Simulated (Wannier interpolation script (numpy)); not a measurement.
# The intrinsic spin Hall effect of LuHg

LuHg, cubic, space group Pm3̄m (No. 221), a = 3.607 Å. PBE with spin–orbit coupling in the unnamed code, Wannier interpolation from 4 × 4 × 4 to 68 × 68 × 68 k-points, with Fermi occupations at 100 K. The component σ^z_xy gives the flow along x of spin along z when the field points along y; the unit is (ħ/e) S/cm, and numbers given in ħ/2e are twice as large. In this cubic crystal one number holds for every such set of perpendicular axes, up to the sign.

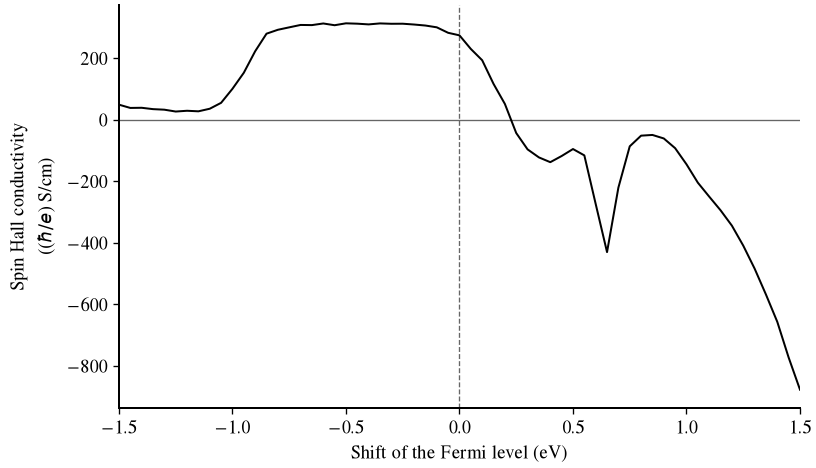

## Read from the plot

1. What spin Hall conductivity does the plot give for the neutral crystal?
2. Does the sign change within the plot, and where?
3. Would a small change of filling matter?

## Answers

1. 274 (ħ/e) S/cm.
2. Yes, at about +0.25 eV.
3. Yes: within ±0.1 eV the value runs from 193 to 300 (ħ/e) S/cm.

Other potentials or Wannier functions can move such values by a tenth or more. Small kinks in the curve can come from the finite mesh. The shift moves the filling alone; the bands stay those of the pure crystal. This is the intrinsic part alone; skew scattering and side jump are left out. Whether LuHg has this structure at room temperature isn't tested here.

Values given without a source come from calculations.

Measured cost: 72 s on 4 threads of Intel Xeon Platinum 8488C (Sapphire Rapids), shared host (Wannier interpolation script, sums over meshes up to 68×68×68, PBE, spin-orbit, LuHg, 2 atoms, k-mesh 4×4×4, cutoff 420 eV). The earlier runs whose files it reads are not counted.
